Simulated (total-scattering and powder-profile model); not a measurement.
# CBrF₃: how vibrations blur the distances

CBrF₃ (space group P2₁/c, No. 14), a = 7.962 Å, b = 5.853 Å, c = 8.146 Å and β = 111.7°. G(r) was computed for X-rays from the same positions with three strengths of thermal motion, and cut at Q = 30 Å⁻¹.

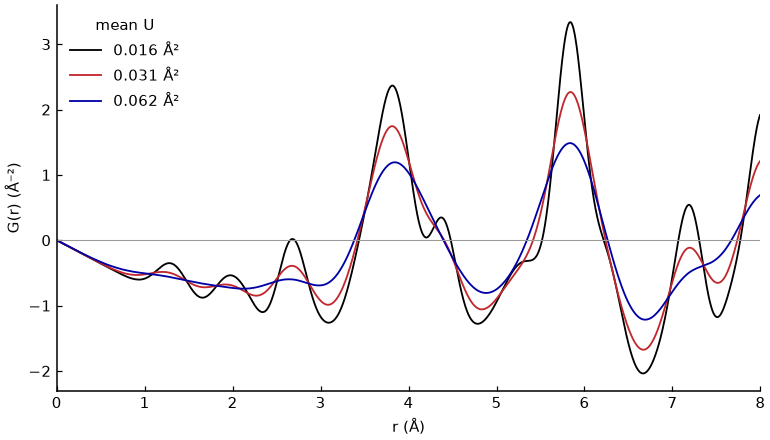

The highest peak shown, at 5.84 Å, sinks from 3.3 to 1.5 Å⁻² as the mean square displacement of the atoms (along one direction) goes from 0.016 to 0.062 Å². A pair's distance spreads by the displacements of both atoms, so its peak has the variance Uᵢ + Uⱼ; the number of pairs, and with it the area, stays. In this model the atoms move independently. Real neighbours move partly together, which keeps the first peaks sharper.
